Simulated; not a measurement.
# Band gap of BiOCl (P4/nmm) from density functionals to GW

What gap does each level of theory give for BiOCl (P4/nmm), and in what time?

Method: density functionals, hybrids and G0W0, plane waves, PAW.

**The experiments to reproduce.**

- Gap 3.36 eV: optical gap from Kubelka-Munk/Tauc analysis; UV-vis diffuse reflectance; powder (solvothermal hierarchical microspheres made without additive) (“Hydrothermal Crystallization of Bismuth Oxychlorides (BiOCl) Using Different Shape Control Reagents”, 2021, pmc:8123882).

- Gap 3.44 eV: optical gap from Tauc plot; UV-vis diffuse reflectance; powder (hydrothermal powder) (“Synergistic Piezo-Photocatalysis of BiOCl/NaNbO3 Heterojunction Piezoelectric Composite for High-Efficient Organic Pollutant Degradation”, 2022, pmc:8839476).

Report form: the programs' logs are mostly left out.

In doubt: masses and optical values from hybrid runs of this build are listed as unsure (step 10), which bears on the screening that GW takes from such a start.

### 1. Set-up

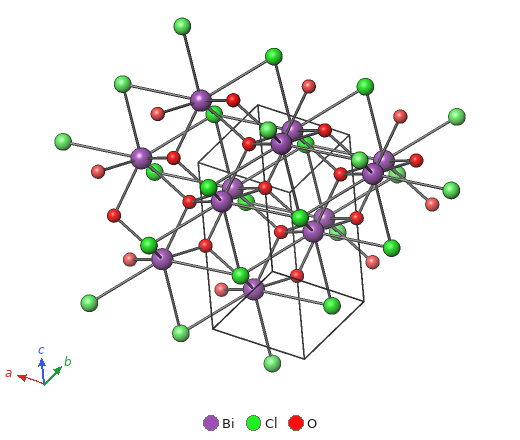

Start, viewed from a free direction; bismuth purple, chlorine green, oxygen red. 2×2×1 cells are drawn. Some periodic images of atoms are drawn too.

The cell and positions come from the Crystallography Open Database and are kept as given unless a step says otherwise. Spin-orbit coupling is left out unless a step names it. The default PAW set here is soft_2. Its files were made with PBE.

### 2. LDA on the 6×6×4 mesh

This step: DFT, LDA, plane waves, PAW.

The input, input.yaml:

```yaml
crystal:
  lattice:
    - [3.88551, 0.0, 0.0]
    - [0.0, 3.88551, 0.0]
    - [0.0, 0.0, 7.3489]
  atoms:
    - { symbol: Bi, position: [0.5, 0.0, 0.32904] }
    - { symbol: Bi, position: [0.0, 0.5, 0.67096] }
    - { symbol: Cl, position: [0.0, 0.5, 0.1472] }
    - { symbol: Cl, position: [0.5, 0.0, 0.8528] }
    - { symbol: O, position: [0.0, 0.0, 0.5] }
    - { symbol: O, position: [0.5, 0.5, 0.5] }
kpoints:
  mp_grid: { grid: [6, 6, 4] }
  band_path:
    path:
      - [0.0, 0.0, 0.0]
      - [0.0, 0.5, 0.0]
      - [0.5, 0.5, 0.0]
      - [0.0, 0.0, 0.5]
      - [0.0, 0.5, 0.5]
      - [0.5, 0.5, 0.5]
      - [0.0, 0.4, 0.5]
    npoints: 1
hamiltonian:
  xc: lda
scf:
  occupations: { method: fixed }
  n_extra_bands: 6
output:
  forces: true
  stress: true
  eigenvalues: true
  write_density: true
  write_potential: true
  elf: true
  volumetric_format: npy
```

Started as:

```console
$ dft run input.yaml --threads 3 --pin off --max-ram 64512MiB --backend cuda --events-out ev --progress --plain --runs-dir out --devices 1 --max-vram 24GiB  # rebuilt from the run's record
```

It took 5.6 s on 1 × NVIDIA H100 80GB HBM3 (shared by 3 runs) with 3 threads of AMD EPYC 7R13 (Zen 3), shared host; peak memory 1 GiB; 5.5 s of CPU time.

Numbers from this step:

| Quantity | Value |
| --- | --- |
| pressure | -3.113 GPa |
| gap | 2.492 eV |
| valence top at | k = (0.000, 0.400, 0.500) |
| conduction bottom at | Z |
| least direct gap | 2.853 eV |

Over mesh and listed points the gap is 2.492 eV, from k = (0.000, 0.400, 0.500) to k = (0.000, 0.000, 0.500). The least direct gap found is 2.853 eV, at k = (0.000, 0.000, 0.500). On the 6×6×4 mesh alone the same run gives 2.550 eV, so that mesh misses an edge of LDA: 2.550 − 2.492 = +0.058 eV.

### 3. PBE on the 6×6×4 mesh

Levels along a band path and on the mesh show where this functional puts the band edges.

This step: DFT, PBE, plane waves, PAW.

input.yaml, the sections that differ from step 2:

```yaml
kpoints:
  mp_grid: { grid: [6, 6, 4] }
  band_path:
    path:
      - [[0.0, 0.0, 0.0], [0.0, 0.5, 0.0], [0.5, 0.5, 0.0], [0.0, 0.0, 0.0], [0.0, 0.0, 0.5], [0.0, 0.5, 0.5], [0.5, 0.5, 0.5], [0.0, 0.0, 0.5]]
      - [[0.0, 0.5, 0.0], [0.0, 0.5, 0.5]]
      - [[0.5, 0.5, 0.0], [0.5, 0.5, 0.5]]
    npoints: 10
hamiltonian:
  xc: pbe
scf:
  occupations: { method: fermi_dirac, width: 0.02 }
  n_extra_bands: 6
# crystal, output: as in step 2
```

Run time: 3 s. Hardware: 1 × NVIDIA H100 80GB HBM3 (shared by 3 runs) with 3 threads; peak memory 1.1 GiB.

This step gave:

* pressure: 4.166 GPa
* filled bands: 28
* gap: 2.631 eV
* valence top at: k = (0.000, 0.400, 0.500)
* conduction bottom at: Z
* least direct gap: 3.021 eV

Over mesh and path the gap is 2.631 eV, from k = (0.000, 0.400, 0.500) to k = (0.000, 0.000, 0.500). The least direct gap found is 3.021 eV, at k = (0.000, 0.000, 0.500). On the 6×6×4 mesh alone the same run gives 2.680 eV, so that mesh misses an edge of PBE: 2.680 − 2.631 = +0.049 eV. The pressure in this cell is 4 GPa; the cell is kept. PBE against LDA: 2.631 − 2.492 = +0.139 eV, with the same mesh, files and cutoff, and both edges at the same k points.

### 4. PBE+SOC on the 6×6×4 mesh

This run has two-component orbitals with spin-orbit coupling.

This step: DFT, PBE with spin-orbit coupling, plane waves, PAW.

input.yaml, the sections that differ from step 3:

```yaml
kpoints:
  mp_grid: { grid: [6, 6, 4] }
  band_path:
    path:
      - [0.0, 0.0, 0.0]
      - [0.0, 0.5, 0.0]
      - [0.5, 0.5, 0.0]
      - [0.0, 0.0, 0.5]
      - [0.0, 0.5, 0.5]
      - [0.5, 0.5, 0.5]
      - [0.0, 0.4, 0.5]
    npoints: 1
scf:
  occupations: { method: fixed }
  n_extra_bands: 12
magnetization:
  noncollinear: true
  spin_orbit: true
# crystal, hamiltonian, output: as in step 3
```

It took 3 s on 1 × NVIDIA H100 80GB HBM3 (shared by 3 runs) with 3 threads; peak memory 1.2 GiB.

This step gave:

```yaml
pressure: 4.544 GPa
gap: 2.322 eV
valence_top_at: k = (0.000, 0.400, 0.500)
conduction_bottom_at: Z
least_direct_gap: 2.709 eV
```

Over mesh and listed points the gap is 2.322 eV, from k = (0.000, 0.400, 0.500) to k = (0.000, 0.000, 0.500). The least direct gap found is 2.709 eV, at k = (0.000, 0.000, 0.500). On the 6×6×4 mesh alone the same run gives 2.375 eV, so that mesh misses an edge of PBE+SOC: 2.375 − 2.322 = +0.053 eV. The pressure in this cell is 5 GPa; the cell is kept. PBE+SOC against PBE: 2.322 − 2.631 = −0.309 eV, with the same mesh, set of files (read in its fully relativistic form for the spin-orbit run) and cutoff, and both edges at the same k points. The spin-orbit run sees mesh and listed points alone, so its gap is an upper bound: the coupling can move an edge off these points, and the change over the zone, its sign included where it is small, is not known.

### 5. r2SCAN on the 6×6×4 mesh

r2SCAN is a meta-GGA: it depends on the kinetic-energy density as well as on the density and its gradient.

This step: DFT, r2SCAN, plane waves, PAW.

input.yaml: that of step 4 with these lines changed.

```diff
@@ -25,9 +25,6 @@
 hamiltonian:
-  xc: pbe
+  xc: r2scan
 scf:
   occupations: { method: fixed }
-  n_extra_bands: 12
-magnetization:
-  noncollinear: true
-  spin_orbit: true
+  n_extra_bands: 6
 output:
@@ -36,5 +33 @@
   eigenvalues: true
-  write_density: true
-  write_potential: true
-  elf: true
-  volumetric_format: npy
```

Wall time 8.8 s (1 × NVIDIA H100 80GB HBM3 (shared by 3 runs) with 3 threads); peak memory 1.1 GiB.

This step gave:

```
pressure             : 1.320 GPa
gap                  : 3.041 eV
valence top at       : k = (0.000, 0.400, 0.500)
conduction bottom at : Z
least direct gap     : 3.470 eV
```

Over mesh and listed points the gap is 3.041 eV, from k = (0.000, 0.400, 0.500) to k = (0.000, 0.000, 0.500). The least direct gap found is 3.470 eV, at k = (0.000, 0.000, 0.500). On the 6×6×4 mesh alone the same run gives 3.089 eV, so that mesh misses an edge of r2SCAN: 3.089 − 3.041 = +0.048 eV. r2SCAN against PBE: 3.041 − 2.631 = +0.410 eV. The runs also differ in plane-wave cutoff (420 eV and 500 eV), so how much of this comes from the functional alone is not known.

### 6. HSE06 on the 4×4×2 mesh

HSE06 mixes in a quarter of exact exchange at short range.

This step: DFT, HSE06, plane waves, PAW.

input.yaml: that of step 5 with these lines changed.

```diff
@@ -13,3 +13,3 @@
 kpoints:
-  mp_grid: { grid: [6, 6, 4] }
+  mp_grid: { grid: [4, 4, 2] }
   band_path:
@@ -25,3 +25,3 @@
 hamiltonian:
-  xc: r2scan
+  xc: hse06
 scf:
```

The job ended after 18 s (1 × NVIDIA H100 80GB HBM3 (shared by 3 runs) with 3 threads; peak memory 1.9 GiB; 31 s of CPU time).

This step gave:

```yaml
gap: 3.598 eV
valence_top_at: k = (0.000, 0.400, 0.500)
conduction_bottom_at: Z
least_direct_gap: 4.130 eV
exact_exchange_fraction: 0.25
```

Over mesh and listed points the gap is 3.598 eV, from k = (0.000, 0.400, 0.500) to k = (0.000, 0.000, 0.500). The least direct gap found is 4.130 eV, at k = (0.000, 0.000, 0.500). On the 4×4×2 mesh alone the same run gives 3.697 eV, so that mesh misses an edge of HSE06: 3.697 − 3.598 = +0.099 eV. HSE06 against PBE: 3.598 − 2.631 = +0.967 eV. The runs also differ in mesh (6×6×4 and 4×4×2), so how much of this comes from the functional alone is not known. The program's warnings for this run: stress exchange threshold loose; stress scf threshold loose.

### 7. PBE0 on the 4×4×2 mesh

PBE0 mixes in a quarter of exact exchange at all distances.

This step: DFT, PBE0, plane waves, PAW.

input.yaml: that of step 6 with these lines changed.

```diff
@@ -25,3 +25,3 @@
 hamiltonian:
-  xc: hse06
+  xc: pbe0
 scf:
@@ -33 +33,5 @@
   eigenvalues: true
+  write_density: true
+  write_potential: true
+  elf: true
+  volumetric_format: npy
```

Elapsed: 18 s, on 1 × NVIDIA H100 80GB HBM3 (shared by 3 runs) with 3 threads; peak memory 1.9 GiB.

Numbers from this step:

* gap: 4.285 eV
* valence top at: k = (0.000, 0.400, 0.500)
* conduction bottom at: Z
* least direct gap: 4.833 eV
* exact-exchange fraction: 0.25

Over mesh and listed points the gap is 4.285 eV, from k = (0.000, 0.400, 0.500) to k = (0.000, 0.000, 0.500). The least direct gap found is 4.833 eV, at k = (0.000, 0.000, 0.500). On the 4×4×2 mesh alone the same run gives 4.391 eV, so that mesh misses an edge of PBE0: 4.391 − 4.285 = +0.106 eV. PBE0 against HSE06: 4.285 − 3.598 = +0.687 eV, with the same mesh, files and cutoff, and both edges at the same k points. The program's warnings for this run: stress exchange threshold loose; stress scf threshold loose.

### 8. DDH-PBE0 on the 4×4×2 mesh

The input asks for a share of exact exchange of one over the crystal's ε∞, which the program works out first.

This step: DFT, dielectric-dependent PBE0 (fraction 1/eps_inf of PBE), plane waves, PAW.

input.yaml: that of step 7 with these lines changed.

```diff
@@ -12,2 +12,3 @@
     - { symbol: O, position: [0.5, 0.5, 0.5] }
+  host: atoms
 kpoints:
@@ -25,3 +26,6 @@
 hamiltonian:
-  xc: pbe0
+  xc:
+    exchange: pbe
+    correlation: pbe
+    exx: { coeff: inverse_dielectric }
 scf:
```

Elapsed: 25 s, on 1 × NVIDIA H100 80GB HBM3 (shared by 3 runs) with 3 threads; peak memory 2 GiB; 42 s of CPU time.

Numbers from this step:

```
gap                     : 3.707 eV
valence top at          : k = (0.000, 0.400, 0.500)
conduction bottom at    : Z
least direct gap        : 4.209 eV
exact-exchange fraction : 0.1648
```

Over mesh and listed points the gap is 3.707 eV, from k = (0.000, 0.400, 0.500) to k = (0.000, 0.000, 0.500). The least direct gap found is 4.209 eV, at k = (0.000, 0.000, 0.500). On the 4×4×2 mesh alone the same run gives 3.808 eV, so that mesh misses an edge of DDH-PBE0: 3.808 − 3.707 = +0.101 eV. DDH-PBE0 against PBE0: 3.707 − 4.285 = −0.578 eV, with the same mesh, files and cutoff, and both edges at the same k points. The program's warnings for this run: stress exchange threshold loose; stress scf threshold loose.

### 9. G0W0@PBE, 4×4×2 mesh, 712 empty bands, screening to 200 eV

G0W0 replaces the xc potential by a self-energy built once from the orbitals of the start. Levels are corrected in the window of bands that the input names, at points of the mesh.

This step: G0W0 on PBE, plane waves, PAW.

The input, input.yaml:

```yaml
crystal:
  lattice:
    - [3.88551, 0.0, 0.0]
    - [0.0, 3.88551, 0.0]
    - [0.0, 0.0, 7.3489]
  atoms:
    - { symbol: Bi, position: [0.5, 0.0, 0.32904] }
    - { symbol: Bi, position: [0.0, 0.5, 0.67096] }
    - { symbol: Cl, position: [0.0, 0.5, 0.1472] }
    - { symbol: Cl, position: [0.5, 0.0, 0.8528] }
    - { symbol: O, position: [0.0, 0.0, 0.5] }
    - { symbol: O, position: [0.5, 0.5, 0.5] }
kpoints:
  mp_grid: { grid: [4, 4, 2] }
hamiltonian:
  xc: pbe
scf:
  occupations: { method: fixed }
gw:
  n_empty_bands: 712
  ecut_chi: 200.0
  qp_bands: [v2, c2]
  qp_kpoints: band_edges
  screening: { model: contour_deformation }
```

Run time: 17 s. Hardware: 1 × NVIDIA H100 80GB HBM3 (shared by 3 runs) with 3 threads; peak memory 2.4 GiB; 33 s of CPU time.

This step gave:

- bands summed: 740
- RPA ε∞ on this mesh (eigenvalues): 4.965, 6.246, 6.246
- plane waves in the screening matrix: 741
- G0W0 gap over the corrected points: 3.737 eV
- k of the valence top: 0, 0.25, -0.5
- k of the conduction bottom: 0, 0, -0.5
- starting gap on the mesh: 2.718 eV
- Z at the valence top: 0.7533
- Z at the conduction bottom: 0.8139
- least direct G0W0 gap over the corrected points: 3.898 eV

Over all 12 irreducible mesh points the G0W0 gap is 3.737 eV, from k = (0.000, 0.250, -0.500) to k = (0.000, 0.000, -0.500). The PBE gap of this run on the mesh is 2.718 eV. Other states bound it: the two that bound the G0W0 gap lie 2.789 eV apart in PBE, so state for state the correction is 3.737 − 2.789 = +0.948 eV, while gap against gap it is 3.737 − 2.718 = +1.019 eV.

### 10. G0W0@HSE06, 4×4×2 mesh, 712 empty bands, screening to 200 eV

This step: G0W0 on HSE06, plane waves, PAW.

input.yaml: that of step 9 with these lines changed.

```diff
@@ -15,3 +15,3 @@
 hamiltonian:
-  xc: pbe
+  xc: hse06
 scf:
```

The job ended after 64 s (1 × NVIDIA H100 80GB HBM3 (shared by 3 runs) with 3 threads; peak memory 2.6 GiB).

This step gave:

* bands summed: 740
* RPA ε∞ on this mesh (eigenvalues): 4.070, 4.969, 4.969
* plane waves in the screening matrix: 741
* G0W0 gap over the corrected points: 4.275 eV
* k of the valence top: 0, -0.5, 0
* k of the conduction bottom: 0, 0, -0.5
* starting gap on the mesh: 3.697 eV
* Z at the valence top: 0.7918
* Z at the conduction bottom: 0.8374
* least direct G0W0 gap over the corrected points: 4.447 eV

Over 10 of 12 irreducible mesh points the G0W0 gap is 4.275 eV, from k = (0.000, -0.500, 0.000) to k = (0.000, 0.000, -0.500). The HSE06 gap of this run on the mesh is 3.697 eV. The two states that bound the G0W0 gap lie that far apart at the start, so the correction of the gap is 4.275 − 3.697 = +0.578 eV. G0W0@HSE06 against G0W0@PBE with 740 bands: 4.275 − 3.737 = +0.538 eV. Mesh, set of files and cutoffs are the same, but the valence top lies at another k point, so this need not be the shift of one pair of states.

### 11. G0W0@LDA, 4×4×2 mesh, 712 empty bands, screening to 200 eV

This step: G0W0 on LDA, plane waves, PAW.

input.yaml: that of step 10 with these lines changed.

```diff
@@ -15,3 +15,3 @@
 hamiltonian:
-  xc: hse06
+  xc: lda
 scf:
```

Run time: 18 s. Hardware: 1 × NVIDIA H100 80GB HBM3 (shared by 3 runs) with 3 threads; peak memory 2.4 GiB; 33 s of CPU time.

Numbers from this step:

```
bands summed                                    : 740
RPA ε∞ on this mesh (eigenvalues)               : 5.282, 6.607, 6.607
plane waves in the screening matrix             : 741
G0W0 gap over the corrected points              : 3.766 eV
k of the valence top                            : 0, 0.25, -0.5
k of the conduction bottom                      : 0, 0, -0.5
starting gap on the mesh                        : 2.570 eV
Z at the valence top                            : 0.7502
Z at the conduction bottom                      : 0.8110
least direct G0W0 gap over the corrected points : 3.943 eV
```

Over all 12 irreducible mesh points the G0W0 gap is 3.766 eV, from k = (0.000, 0.250, -0.500) to k = (0.000, 0.000, -0.500). The LDA gap of this run on the mesh is 2.570 eV. Other states bound it: the two that bound the G0W0 gap lie 2.667 eV apart in LDA, so state for state the correction is 3.766 − 2.667 = +1.099 eV, while gap against gap it is 3.766 − 2.570 = +1.196 eV. G0W0@LDA against G0W0@PBE with 740 bands: 3.766 − 3.737 = +0.029 eV, with the same mesh, files and cutoffs, and both edges at the same k points.

(Continued in part 2 of 2.)

[Paths, hosts, dates, memory and timing lines, banners, echoed tables and standing remarks are left out of the program output.]

[Logs are printed without paths, hosts, clocks, repeated set-up lines and the standing remarks that a program may print on its own settings, such as how far it seeks lower states.]

[Runs of the session that timed out or met a known fault of the program may be left out.]

[Cells called generated may have been cut or substituted from an entry of the Crystallography Open Database or the Materials Project.]

[Hosts, paths, dates, database ids (printed as entryN), source tags and the programs' standing remarks are cut or masked in the printed files.]

[Where an RPA ε∞ is given, it is that of the G0W0 mesh and is not shown converged in it. Names of k-points follow the symmetry that the program found, which can be lower than the space group named. Band edges on a path are those of the sampled points; other points can move an edge, and change direct to indirect where valleys lie close.]

[Hybrid gaps are those of their k-mesh and are not shown converged in it.]
